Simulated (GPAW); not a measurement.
# NaF (Fm-3m): refractive index against wavelength

The refractive index of NaF (Fm-3m) below the direct gap (6.30 eV on the mesh) is read from one computed spectrum, n = √(Re ε).

The structure is cubic, space group Fm-3m (No. 225). The conventional cell has a = 4.640 Å, b = 4.640 Å, c = 4.640 Å, α = 90.00°, β = 90.00°, γ = 90.00°. Na on site a is surrounded by 6 F at 2.32 Å. Around F on site b lie 6 Na at 2.32 Å.

Method: GPAW 26.7.0, PBE, RPA, k-mesh 13×13×13, local fields up to 50 eV, Lorentzian half width 0.15 eV.

Launch of the response step: `OMP_NUM_THREADS=1 python df.py`. The run took 33 s, its band step included, on 1 thread of Arm Neoverse V1, on a shared host.

```tsv
wavelength (nm)	photon energy E (eV)	n
700	1.771	1.3329
633	1.959	1.3343
532	2.331	?
450	2.755	1.3423
405	3.061	1.3463
365	3.397	1.3515
308	4.025	1.3639
```

In the single-oscillator model n² − 1 = E₀E_d/(E₀² − E²), so 1/(n² − 1) = E₀/E_d − E²/(E₀E_d) is linear in E².

Working, on the rows shown:

| x = E² (eV²) | y = 1/(n² − 1) |
| --- | --- |
| 3.13716 | 1.28763 |
| 3.83641 | 1.28147 |
| 7.59115 | 1.24724 |
| 9.37179 | 1.23073 |
| 11.5384 | 1.20984 |
| 16.2043 | 1.16249 |

Means: x̄ = 8.6132, ȳ = 1.2366. Σ(x − x̄)(y − ȳ) = -1.15, Σ(x − x̄)² = 120.6. Slope = -1.15 / 120.6 = -0.009534; intercept = ȳ − slope · x̄ = 1.3187. Turned back into n, the line misses the rows shown by at most 0.00046.

Question: Fill in the last column of the withheld row.

Answer: At x = 5.4314 the line gives y = 1.2669, that is 1.3377. The run gave 1.3376, so the interpolation is off by 5.7e-05, 0.2 % of the range in the table.

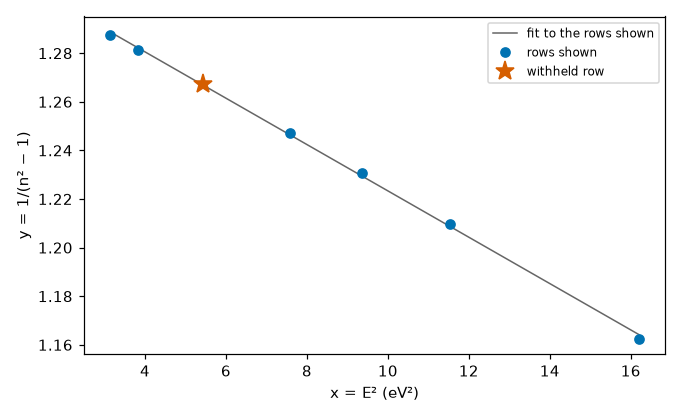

Refitted with all rows, the slope is -0.00954 and the intercept 1.3188. These give E₀ = √(intercept/−slope) = 11.76 eV and E_d = E₀/intercept = 8.9 eV; E₀ is 1.9 times the direct gap. The electronic limit at long wavelengths, without lattice vibrations, is n = √(1 + 1/intercept) = 1.326. Excitons are left out; PBE gaps are as a rule too small. The values come from a sum over the points of one k-mesh and carry its error, which grows as the direct gap shrinks. This version of GPAW has incomplete matrix elements in the optical limit, which can lower ε − 1 by up to a tenth where first-row anions or d states rule. The local-field cutoff holds few shells of reciprocal vectors for this small cell, so ε∞ can read a few per cent high.

[Logs are printed without paths, hosts, clocks, repeated set-up lines and the standing remarks that a program may print on its own settings, such as how far it seeks lower states.]
